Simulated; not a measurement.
# H_i (antibonding, by N) in GaN (P6_3mc), charge −1

Aim: the structure, spin and electronic states of H_i (antibonding, by N) in GaN (P6_3mc) with charge −1. The model is a cell of 72 host atoms with 1 H put in.

Calculated with an electronic-structure code; plane-wave PAW DFT, r2SCAN; relaxation and single points of a defect supercell at fixed charge in a uniform background.

## Step 1: The structure

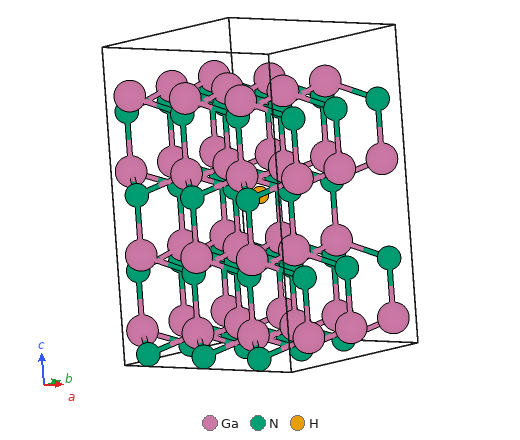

The starting structure, seen slightly off an axis (gallium pink, nitrogen teal, hydrogen orange). Some periodic images of atoms are drawn too.

The cell holds 73 atoms: 36 Ga, 36 N and 1 H. Its edges and angles: a = 9.693 Å, b = 9.693 Å, c = 10.523 Å, α = 90.0°, β = 90.0°, γ = 120.0°. It derives from GaN (space group P6_3mc). Nearest the centre at fractional (0.614, 0.562, 0.405): H73 at 0.00 Å, N35 at 1.04 Å, Ga58 at 1.90 Å, Ga34 at 1.90 Å, Ga33 at 1.91 Å, N67 at 2.45 Å, N43 at 2.45 Å, N60 at 2.80 Å. The cell carries charge −1.

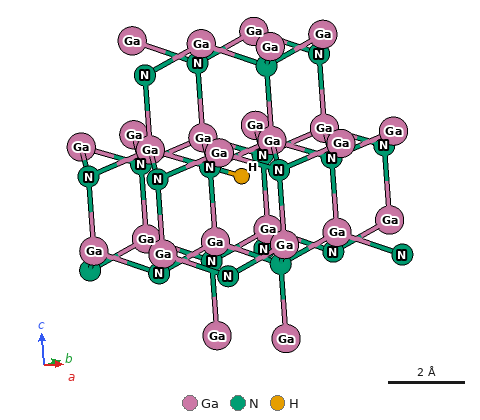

The atoms within 5 Å of the centre.

As a file:

```xyz
73
Lattice="9.6931 0.0000 0.0000 -4.8465 8.3944 0.0000 0.0000 0.0000 10.5232" Properties=species:S:1:pos:R:3 pbc="T T T"
Ga    1.6155    0.9327    2.6261
Ga    0.0000    1.8654    5.2569
N     1.6155    0.9327    4.6086
N     0.0000    1.8654    1.9778
Ga    1.6155    0.9327    7.8877
Ga    0.0000    1.8654   10.5185
N     1.6155    0.9327    9.8702
N     0.0000    1.8654    7.2394
Ga    0.0000    3.7309    2.6261
Ga   -1.6155    4.6636    5.2569
N     0.0000    3.7309    4.6086
N    -1.6155    4.6636    1.9778
Ga    0.0000    3.7309    7.8877
Ga   -1.6155    4.6636   10.5185
N     0.0000    3.7309    9.8702
N    -1.6155    4.6636    7.2394
Ga   -1.6155    6.5290    2.6261
Ga   -3.2310    7.4617    5.2569
N    -1.6155    6.5290    4.6086
N    -3.2310    7.4617    1.9778
Ga   -1.6155    6.5290    7.8877
Ga   -3.2310    7.4617   10.5185
N    -1.6155    6.5290    9.8702
N    -3.2310    7.4617    7.2394
Ga    4.8465    0.9327    2.6261
Ga    3.2310    1.8654    5.2569
N     4.8465    0.9327    4.6086
N     3.2310    1.8654    1.9778
Ga    4.8465    0.9327    7.8877
Ga    3.2310    1.8654   10.5185
N     4.8465    0.9327    9.8702
N     3.2310    1.8654    7.2394
Ga    3.2310    3.7309    2.6261
Ga    1.6155    4.6636    5.2569
N     3.2310    3.7309    4.6086
N     1.6155    4.6636    1.9778
Ga    3.2310    3.7309    7.8877
Ga    1.6155    4.6636   10.5185
N     3.2310    3.7309    9.8702
N     1.6155    4.6636    7.2394
Ga    1.6155    6.5290    2.6261
Ga    0.0000    7.4617    5.2569
N     1.6155    6.5290    4.6086
N     0.0000    7.4617    1.9778
Ga    1.6155    6.5290    7.8877
Ga    0.0000    7.4617   10.5185
N     1.6155    6.5290    9.8702
N     0.0000    7.4617    7.2394
Ga    8.0776    0.9327    2.6261
Ga    6.4620    1.8654    5.2569
N     8.0776    0.9327    4.6086
N     6.4620    1.8654    1.9778
Ga    8.0776    0.9327    7.8877
Ga    6.4620    1.8654   10.5185
N     8.0776    0.9327    9.8702
N     6.4620    1.8654    7.2394
Ga    6.4620    3.7309    2.6261
Ga    4.8465    4.6636    5.2569
N     6.4620    3.7309    4.6086
N     4.8465    4.6636    1.9778
Ga    6.4620    3.7309    7.8877
Ga    4.8465    4.6636   10.5185
N     6.4620    3.7309    9.8702
N     4.8465    4.6636    7.2394
Ga    4.8465    6.5290    2.6261
Ga    3.2310    7.4617    5.2569
N     4.8465    6.5290    4.6086
N     3.2310    7.4617    1.9778
Ga    4.8465    6.5290    7.8877
Ga    3.2310    7.4617   10.5185
N     4.8465    6.5290    9.8702
N     3.2310    7.4617    7.2394
H     3.2310    4.7167    4.2662
```

Known beforehand: the electronic dielectric constant, (5.83, 5.83, 6.02), and the static one, (10.10, 10.10, 11.19), computed on the host (DFPT, PBEsol, on the r2SCAN cell), and a cell off the functional's own equilibrium shifts the ionic part.

The relaxed host is scaled by +1.5 % along all axes; the dielectric constants are those of the unstrained host.

The cell's shortest repeat is 9.7 Å.

## Step 2: Geometry, r2SCAN

Each atom starts 0.05 Å or so off its site in a random direction: a symmetric start keeps its symmetry, and would miss off-centre moves and Jahn–Teller distortions. Forces are taken at one point at (¼, ¼, ¼). The cell holds 1 electron more than the neutral one, with a uniform background that keeps it neutral on the whole.

Input file qm1.relax/input.yaml:

```yaml
crystal:
  lattice:
    - [3.23102163, 0.0, 0.0]
    - [-1.61551082, 2.79814681, 0.0]
    - [0.0, 0.0, 5.26158909]
  atoms:
    - { symbol: Ga, position: [0.66666667, 0.33333333, 0.49910624] }
    - { symbol: Ga, position: [0.33333333, 0.66666667, 0.99910624] }
    - { symbol: "N", position: [0.66666667, 0.33333333, 0.87589376] }
    - { symbol: "N", position: [0.33333333, 0.66666667, 0.37589376] }
  supercell: [3, 3, 2]
  defects:
    - { interstitial: { symbol: H, position: [0.614274, 0.561881, 0.405413] } }
total_charge: -1
basis:
  ecutwfc: 500
  xc_grid: 2
hamiltonian:
  xc: r2scan
  pseudopotentials: { kind: paw, paw: { folder: soft_1 } }
kpoints:
  mp_grid: { grid: [1, 1, 1], shift: [0.25, 0.25, 0.25] }
scf:
  occupations: { method: fixed }
  max_iter: 60
output:
  forces: true
  charged_corrections: { epsilon: [5.83, 5.83, 6.02], static_epsilon: [10.1, 10.1, 11.19] }
relax:
  f_tol: 0.02
  max_steps: 80
  random_displacement: { amplitude: 0.05, seed: 8395 }
checkpoint:
  write: "../qm1.relax.run"
  compress: false
  write_wavefunctions: true
  write_every: 100000
```

On the command line:

```bash
$ dft run input.yaml --threads 8 --pin off --max-ram 15073MiB --backend cpu --events-out ev --progress --plain --runs-dir out
```

Numbers of over 12 decimals in the logs are rounded to 6 here.

Output:

```text
[... repeated set-up lines and file paths are left out, and long positions are rounded to six places ...]
Engine: dft, aarch64-unknown-linux-gnu
Pseudopotentials: kind: paw
Pseudopotential: Ga, paw, valence charge 13, recommended cutoff 500 eV (meta_gga), soft_1/Ga.paw
Pseudopotential: N, paw, valence charge 5, recommended cutoff 500 eV (meta_gga), soft_1/N.paw
Pseudopotential: H, paw, valence charge 1, recommended cutoff 500 eV (meta_gga), soft_1/H.paw
Functional definition: r2SCAN
  parameter k0 = 0.174
  parameter k1 = 0.065
  parameter a1 = 4.9479
  exchange = r2scan_x(k0 = k0, k1 = k1, a1 = a1)
  correlation = r2scan_c
Crystal: 73 atoms, lattice volume = 856.248 Å³
Basis set: ecut = 500 eV, 21801 PW (Γ), exchange–correlation on 144×144×160 points (8 copies of the dense FFT grid, shifted against one another)
Bands: 398, of which v1, the nominal top of the filled ones, is band 325 counted from 1 (324 counted from 0)
Symmetry: 1 space group operations
k-points: 1
Non-local potential: Ga, projectors of the file, l = 0: 2, l = 1: 2, l = 2: 3, l = 3: 1
Non-local potential: N, projectors of the file, l = 0: 2, l = 1: 2, l = 2: 1
Non-local potential: H, projectors of the file, l = 0: 2, l = 1: 1
PAW form: soft (Blöchl's): semilocal exchange-correlation on the pseudo side does not see the compensation charge
PAW frozen core: Ga, regenerated for the run's functional (the file was generated under x = pbe(κ = 0.804, μ = 0.219515), c = pbe(β = 0.066725))
PAW frozen core: N, regenerated for the run's functional (the file was generated under x = pbe(κ = 0.804, μ = 0.219515), c = pbe(β = 0.066725))
PAW one-centre angular grid: Ga, 590 points (default); XC on 160 Gauss nodes
PAW one-centre angular grid: N, 302 points (default); XC on 160 Gauss nodes
PAW one-centre angular grid: H, 302 points (default); XC on 160 Gauss nodes
Initial density: superposition of atomic densities (chi_scale 0.1, normalization cell, long waves kept (reshape's long-wave potential 0.06 eV rms))
Initial wavefunctions: pseudopotential atomic-orbital guess
Functional: x = r2scan, c = r2scan; τ floored in thin density (d = 2e-4 eV/Å³)
SCF iter   1: F=—  HF=-150363.370880 eV  |F-HF|=—  |Δ(HF+E_count)|=         —  Δρ=1.06e-1  dr2=8.12e1  dr2_τ=9.40e0  ethr=3.10e-3  ⟨swp⟩=4.0  Hψ=1035  notcnv=0  defer=68
preconditioner: auto → Resta (q_TF=auto, 2.606 Å⁻¹)  ε∞=4.4  [insulator: Δε(μ)=0.796 eV  Ē_g=17.495 eV  n_scr=242 (ndim 8)  ℏωp=32.4 eV  f_vac=0.000  ε∞_Penn≈4.4]
SCF iter   2: F=—  HF=-150347.413854 eV  |F-HF|=—  |Δ(HF+E_count)|=    1.60e1  Δρ=4.83e-2  dr2=1.09e1  dr2_τ=1.30e0  ethr=3.10e-3  ⟨swp⟩=3.0  Hψ=766  notcnv=0  defer=71
SCF iter   3: F=—  HF=-150348.809051 eV  |F-HF|=—  |Δ(HF+E_count)|=    1.40e0  Δρ=1.72e-2  dr2=1.90e0  dr2_τ=1.34e-1  ethr=1.68e-3  ⟨swp⟩=2.0  Hψ=442  notcnv=0  defer=70
SCF iter   4: F=—  HF=-150348.745561 eV  |F-HF|=—  |Δ(HF+E_count)|=   6.35e-2  Δρ=3.26e-3  dr2=7.94e-2  dr2_τ=6.44e-3  ethr=2.93e-4  ⟨swp⟩=2.0  Hψ=438  notcnv=0  defer=71
SCF iter   5: F=—  HF=-150348.775890 eV  |F-HF|=—  |Δ(HF+E_count)|=   3.03e-2  Δρ=2.33e-3  dr2=3.05e-2  dr2_τ=1.84e-3  ethr=1.22e-5  ⟨swp⟩=3.0  Hψ=768  notcnv=0  defer=71
SCF iter   6: F=—  HF=-150348.766360 eV  |F-HF|=—  |Δ(HF+E_count)|=   9.53e-3  Δρ=3.57e-4  dr2=1.25e-3  dr2_τ=7.90e-5  ethr=4.69e-6  ⟨swp⟩=3.0  Hψ=768  notcnv=0  defer=71
SCF iter   7: F=—  HF=-150348.766965 eV  |F-HF|=—  |Δ(HF+E_count)|=   6.05e-4  Δρ=1.54e-4  dr2=1.91e-4  dr2_τ=2.97e-5  ethr=1.93e-7  ⟨swp⟩=3.0  Hψ=724  notcnv=0  defer=71
SCF iter   8: F=—  HF=-150348.766990 eV  |F-HF|=—  |Δ(HF+E_count)|=   2.54e-5  Δρ=5.65e-5  dr2=2.50e-5  dr2_τ=1.05e-6  ethr=2.94e-8  ⟨swp⟩=3.0  Hψ=656  notcnv=0  defer=71
SCF iter   9: F=-150348.767001 eV  HF=-150348.767004 eV  |F-HF|=3.02e-6  |Δ(HF+E_count)|=   1.36e-5  Δρ=2.23e-5  dr2=4.95e-6  dr2_τ=4.62e-7  ethr=1.54e-9  ⟨swp⟩=4.0  Hψ=1213  notcnv=0
SCF 1 converged in 9 iterations: F = -150348.767001 eV  dr2 = 4.95e-6
  greatest PAW one-centre occupation: 0.995 electrons in one spin orbital (limit 2), on the Ga atom at site 33 (counted from 0), in its partial waves of l = 2
relax step   1: F+E_penalty+E_count = -150348.76700085 eV  Δ(F+E_penalty+E_count) = +0.000e0 eV  max|allowed force component| = 3.643e0 eV/Å  Δτ_max = 0.0000 Å  (9 SCF iters, dr2 threshold 1.00e-5 eV, accepted)
[... the SCF cycles and remarks between the steps are left out from here to the last step ...]
relax step   2: F+E_penalty+E_count = -150350.53238169 eV  Δ(F+E_penalty+E_count) = -1.765e0 eV  max|allowed force component| = 1.362e0 eV/Å  Δτ_max = 0.1250 Å  (6 SCF iters, dr2 threshold 1.00e-4 eV, accepted)
relax step   3: F+E_penalty+E_count = -150351.06761208 eV  Δ(F+E_penalty+E_count) = -5.352e-1 eV  max|allowed force component| = 2.777e-1 eV/Å  Δτ_max = 0.1258 Å  (6 SCF iters, dr2 threshold 1.00e-4 eV, accepted)
relax step   4: F+E_penalty+E_count = -150351.10218629 eV  Δ(F+E_penalty+E_count) = -3.457e-2 eV  max|allowed force component| = 3.005e-1 eV/Å  Δτ_max = 0.1045 Å  (7 SCF iters, dr2 threshold 4.82e-6 eV, accepted)
relax step   5: F+E_penalty+E_count = -150351.21368614 eV  Δ(F+E_penalty+E_count) = -1.115e-1 eV  max|allowed force component| = 1.044e0 eV/Å  Δτ_max = 0.1954 Å  (7 SCF iters, dr2 threshold 5.65e-6 eV, accepted)
relax step   6: F+E_penalty+E_count = -150351.44904990 eV  Δ(F+E_penalty+E_count) = -2.354e-1 eV  max|allowed force component| = 1.416e0 eV/Å  Δτ_max = 0.1957 Å  (6 SCF iters, dr2 threshold 1.00e-4 eV, accepted)
relax step   7: F+E_penalty+E_count = -150351.76583776 eV  Δ(F+E_penalty+E_count) = -3.168e-1 eV  max|allowed force component| = 1.560e0 eV/Å  Δτ_max = 0.1917 Å  (6 SCF iters, dr2 threshold 1.00e-4 eV, accepted)
relax step   8: F+E_penalty+E_count = -150351.87626001 eV  Δ(F+E_penalty+E_count) = -1.104e-1 eV  max|allowed force component| = 9.209e-1 eV/Å  Δτ_max = 0.1945 Å  (5 SCF iters, dr2 threshold 1.00e-4 eV, accepted)
relax step   9: F+E_penalty+E_count = -150351.93835951 eV  Δ(F+E_penalty+E_count) = -6.210e-2 eV  max|allowed force component| = 5.062e-1 eV/Å  Δτ_max = 0.0777 Å  (5 SCF iters, dr2 threshold 1.00e-4 eV, accepted)
relax step  10: F+E_penalty+E_count = -150351.87593817 eV  Δ(F+E_penalty+E_count) = +6.242e-2 eV  max|allowed force component| = 3.440e-1 eV/Å  Δτ_max = 0.1020 Å  (6 SCF iters, dr2 threshold 7.74e-5 eV, rejected (line search))
relax step  11: F+E_penalty+E_count = -150351.94767263 eV  Δ(F+E_penalty+E_count) = -9.313e-3 eV  max|allowed force component| = 1.080e-1 eV/Å  Δτ_max = 0.0461 Å  (8 SCF iters, accepted)
relax step  12: F+E_penalty+E_count = -150351.94243450 eV  Δ(F+E_penalty+E_count) = +5.238e-3 eV  max|allowed force component| = 1.999e-1 eV/Å  Δτ_max = 0.0377 Å  (7 SCF iters, dr2 threshold 7.29e-7 eV, rejected (line search))
relax step  13: F+E_penalty+E_count = -150351.95013363 eV  Δ(F+E_penalty+E_count) = -2.461e-3 eV  max|allowed force component| = 2.792e-2 eV/Å  Δτ_max = 0.0154 Å  (8 SCF iters, accepted)
SCF iter   1: F=—  HF=-150351.949670 eV  |F-HF|=—  |Δ(HF+E_count)|=         —  Δρ=1.41e-4  dr2=8.31e-5  dr2_τ=1.22e-4  ethr=9.77e-8  ⟨swp⟩=4.0  Hψ=899  notcnv=0  defer=71
SCF iter   2: F=—  HF=-150351.950234 eV  |F-HF|=—  |Δ(HF+E_count)|=   5.64e-4  Δρ=7.11e-5  dr2=1.45e-5  dr2_τ=4.69e-7  ethr=1.28e-8  ⟨swp⟩=2.0  Hψ=759  notcnv=0  defer=67
SCF iter   3: F=—  HF=-150351.950235 eV  |F-HF|=—  |Δ(HF+E_count)|=   1.39e-6  Δρ=1.59e-5  dr2=1.66e-6  dr2_τ=1.89e-7  ethr=2.23e-9  ⟨swp⟩=2.0  Hψ=656  notcnv=0  defer=67
SCF iter   4: F=—  HF=-150351.950236 eV  |F-HF|=—  |Δ(HF+E_count)|=   4.70e-7  Δρ=5.72e-6  dr2=2.44e-7  dr2_τ=3.45e-8  ethr=2.56e-10  ⟨swp⟩=3.0  Hψ=657  notcnv=0  defer=67
SCF iter   5: F=-150351.950236 eV  HF=-150351.950236 eV  |F-HF|=6.46e-9  |Δ(HF+E_count)|=   3.86e-8  Δρ=2.06e-6  dr2=3.32e-8  dr2_τ=2.09e-9  ethr=1.54e-11  ⟨swp⟩=4.0  Hψ=1377  notcnv=0
SCF 14 converged in 5 iterations: F = -150351.950236 eV  dr2 = 3.32e-8
relax step  14: F+E_penalty+E_count = -150351.95023582 eV  Δ(F+E_penalty+E_count) = -1.022e-4 eV  max|allowed force component| = 1.808e-2 eV/Å  Δτ_max = 0.0023 Å  (5 SCF iters, accepted)
NSCF: frozen V_eff on 1 k-points
the band table was solved once a step of the walk had ended and its energy, with any forces and stress, was formed, with the checks that follow a solve (1495 applications of the Hamiltonian). They found nothing against the state; [...]
iter 1 solved again at ethr=5.11e-12 eV; its pass at ethr=3.10e-3 eV (dr2=3.32e-8 eV) is discarded
SCF iter   1: F=—  HF=-150351.950236 eV  |F-HF|=—  |Δ(HF+E_count)|=         —  Δρ=2.06e-6  dr2=3.32e-8  dr2_τ=2.09e-9  ethr=5.11e-12  ⟨swp⟩=2.0  Hψ=1430  notcnv=0
SCF iter   2: F=-150351.950236 eV  HF=-150351.950236 eV  |F-HF|=1.63e-9  |Δ(HF+E_count)|=  7.57e-10  Δρ=1.18e-6  dr2=1.16e-8  dr2_τ=3.44e-10  ethr=5.11e-12  ⟨swp⟩=3.0  Hψ=1052  notcnv=0
SCF 15 converged in 2 iterations: F = -150351.950236 eV  dr2 = 1.16e-8
NSCF: frozen V_eff on 1 k-points
the band table was solved once a step of the walk had ended and its energy, with any forces and stress, was formed, with the checks that follow a solve (1114 applications of the Hamiltonian). They found nothing against the state; [...]
SCF converged after 2 iterations
Free energy (F): -150351.950236 eV
Harris-Foulkes:  -150351.950236 eV  (|F-HF|=1.63e-9)
Internal energy: -150351.950236 eV  (E = F + TS)
E sigma→0 (E₀):  -150351.950236 eV
Fermi energy:    11.109398 eV
--- Per-component energies (eV) ---
  E_band       = -908.873582
  E_kinetic    = 8630.935637
  E_local      = -52206.696853  (includes V_loc(G=0)·N_el)
  E_nonlocal   = -1915.862355
  E_hartree    = 32803.117667
  E_xc         = -4171.539913
  E_vxc        = -5043.025130  (∫ρ·V_xc dr)
  E_paw        = -77078.674300  (= ΣΔE_a)
  E_vpaw       = -16256.317104  (= ΣTr[D̂ρ^β])
  E_aug_tail   = 0.000480  (compensation charges beyond the density's cutoff)
  E_vtau       = 275.856577  (kinetic-family band-sum trace: ∫τ·v_τ [+ j·A + Jᵃ·Aᵃ] dr)
  E_ewald      = -56388.655914
  E_core_change = -24.574685  (= ΣΔE_core)
  E_smearing   = -0.000000  (= −TS)
  E_closure    = 0.000000  (closes the sum)
  E_deformation_potential = -17.339151  (in the stress; not in F)
  Σ components = -150351.950236   (vs F -150351.950236, Δ=0.00e0)
--- Forces (eV/Å), atoms counted from 1 ---
  atom   1  Ga    -0.00086392    -0.00071344    -0.00428936
  atom   2  Ga    -0.00307680    -0.00004342    -0.00035454
  [... 30 atoms left out ...]
  atom  33  Ga     0.00046694     0.00012502     0.00280122
  atom  34  Ga     0.00112754     0.00135414    -0.00024937
  atom  35  N      0.00061813     0.00829239    -0.00160944
  atom  36  N     -0.00156777    -0.00136577    -0.00377390
  [... 6 atoms left out ...]
  atom  43  N     -0.00272273     0.00180538     0.00096230
  [... 14 atoms left out ...]
  atom  58  Ga    -0.00642283    -0.01825456     0.00390824
  [... 1 atom left out ...]
  atom  60  N      0.00034822    -0.00028785    -0.00206691
  [... 5 atoms left out ...]
  atom  66  Ga     0.00258461    -0.00220516     0.00090648
  atom  67  N      0.00071853     0.01016771    -0.00307016
  [... 5 atoms left out ...]
  atom  73  H     -0.00159670    -0.00574867     0.00174357
  max |Σ_I F_I| component: 4.39e-3 eV/Å
--- Charged-cell corrections in eV (Makov–Payne, q = -1.000 e, ε = [10.100, 10.100, 11.190]) ---
  F (periodic)     = -150351.950236  (uncorrected; the corrections below are reported, never added to it)
  E_corr1          = +0.206775  (monopole, q²α_M/2ε̄L, of the cell on which ε is isotropic)
  F Makov-Payne    = -150351.743460  (F + E_corr1; no measured alignment; for a localised charge, not one spread in a band: unchecked)
  no potential alignment in this run, which stands beside a crystal: run the host's input off dft write-host-input, and read the two finished runs by dft place-levels (neither reads a slab, a wire or a sheet, whose cell leaves a vacuum)
--- Band table (eV) ---
  k-point 0: bands = ["-8.1705", "-7.4277", "-7.2798", "-7.2126", [... 390 left out ...] "17.7805", "17.9134", "18.0043", "18.1322"]
--- Relaxed structure (14 steps of the walk, 12 accepted, 0 SCFs on fresh bases) ---
  F+E_penalty+E_count = -150351.95023582 eV   max|allowed force component| = 1.808e-2 eV/Å
  atoms:
    - { symbol: Ga, position: [0.222402, 0.109392, 0.253455] }
    - { symbol: Ga, position: [0.112470, 0.218807, 0.499541] }
    [... 30 atoms left out ...]
    - { symbol: Ga, position: [0.555444, 0.443896, 0.233973] }
    - { symbol: Ga, position: [0.441372, 0.552972, 0.500030] }
    - { symbol: N, position: [0.601489, 0.538369, 0.399968] }
    - { symbol: N, position: [0.440237, 0.555374, 0.181467] }
    [... 6 atoms left out ...]
    - { symbol: N, position: [0.552647, 0.782395, 0.440292] }
    [... 14 atoms left out ...]
    - { symbol: Ga, position: [0.773794, 0.549197, 0.500358] }
    [... 1 atom left out ...]
    - { symbol: N, position: [0.782128, 0.555499, 0.181728] }
    [... 5 atoms left out ...]
    - { symbol: Ga, position: [0.778154, 0.889021, 0.499854] }
    - { symbol: N, position: [0.895797, 0.781017, 0.441173] }
    [... 5 atoms left out ...]
    - { symbol: H, position: [0.657135, 0.651452, 0.363045] }
```

Elapsed: 4.1 min, on 8 threads of Arm Neoverse V1, shared host; peak memory 2.9 GiB; 32 min of CPU time.

The steps of the relaxation:

```
step  energy less that of the first step (eV)  largest force component (eV/Å)
   1                                   0.0000                          3.6429
   2                                  -1.7654                          1.3624
   3                                  -2.3006                          0.2777
   4                                  -2.3352                          0.3005
   5                                  -2.4467                          1.0435
   6                                  -2.6820                          1.4157
   7                                  -2.9988                          1.5597
   8                                  -3.1093                          0.9209
   9                                  -3.1714                          0.5062
  10                                  -3.1089                          0.3440
  11                                  -3.1807                          0.1080
  12                                  -3.1754                          0.1999
  13                                  -3.1831                          0.0279
  14                                  -3.1832                          0.0181
```

Relaxation steps 10, 12 were tried and not accepted.

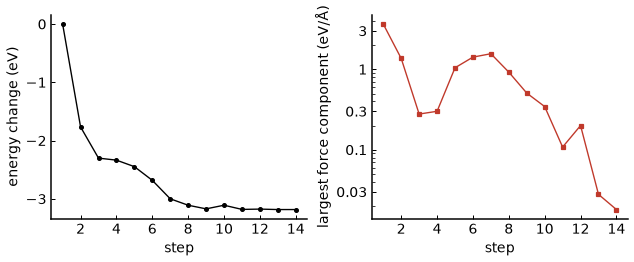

Energy and largest force along the relaxation.

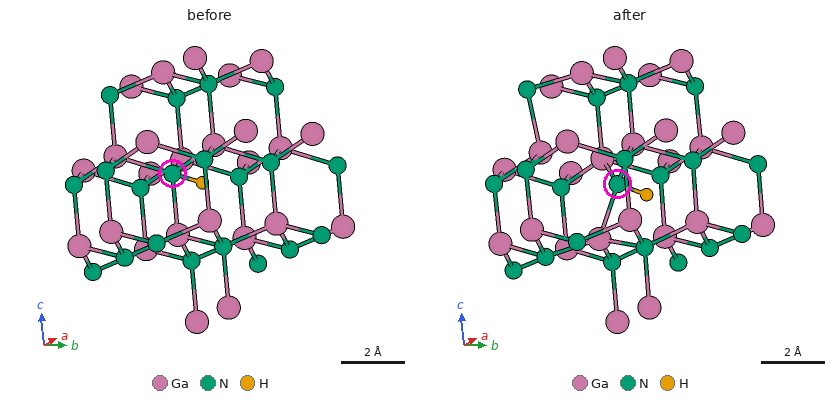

Before and after: the atoms that start within 5 Å of the centre. N35, which moves most, is ringed if it is among them.

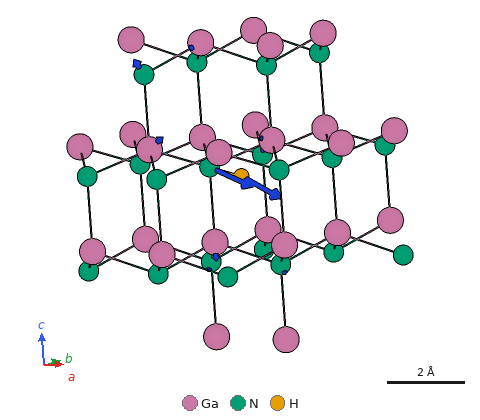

Displacements in the relaxation from the typed sites near the centre, exaggerated, the mean shift taken out; the longest in the cell stands for 0.88 Å.

The atoms that moved most (Å, from the sites as typed, ahead of the random displacement, the mean shift of all atoms taken out):

```
atom      dx      dy      dz  length
 N35  -0.009   0.790  -0.394   0.883
 H73  -0.018   0.754  -0.441   0.873
 N32   0.003  -0.121   0.180   0.217
Ga26   0.015   0.137   0.097   0.169
Ga33   0.002  -0.003  -0.159   0.159
Ga37   0.003  -0.084  -0.028   0.089
Ga29   0.011  -0.058   0.051   0.078
 Ga5  -0.006  -0.056   0.049   0.075
```

The largest force component ends at 0.0181 eV/Å, within the tolerance of 0.02 eV/Å. The energy fell by 3.18 eV, counted from the randomly displaced start.

Neighbours of H73 at the end:

```
atom  distance (Å)
 N35         1.026
 N43         2.141
 N67         2.168
Ga33         2.209
Ga41         2.271
Ga65         2.297
Ga34         2.317
Ga58         2.339
```

(Continued in part 2 of 2.)

[Logs are printed without paths, hosts, clocks, repeated set-up lines and the standing remarks that a program may print on its own settings, such as how far it seeks lower states.]

[Hosts, paths, dates, database ids (printed as entryN), source tags and the programs' standing remarks are cut or masked in the printed files.]

[A defect's name tells the site on which it was built; relaxed atoms can leave that site.]

[For some hosts the program warned that the k-mesh of the response run may be too coarse for force constants and the static dielectric constant; such warnings are not shown here.]
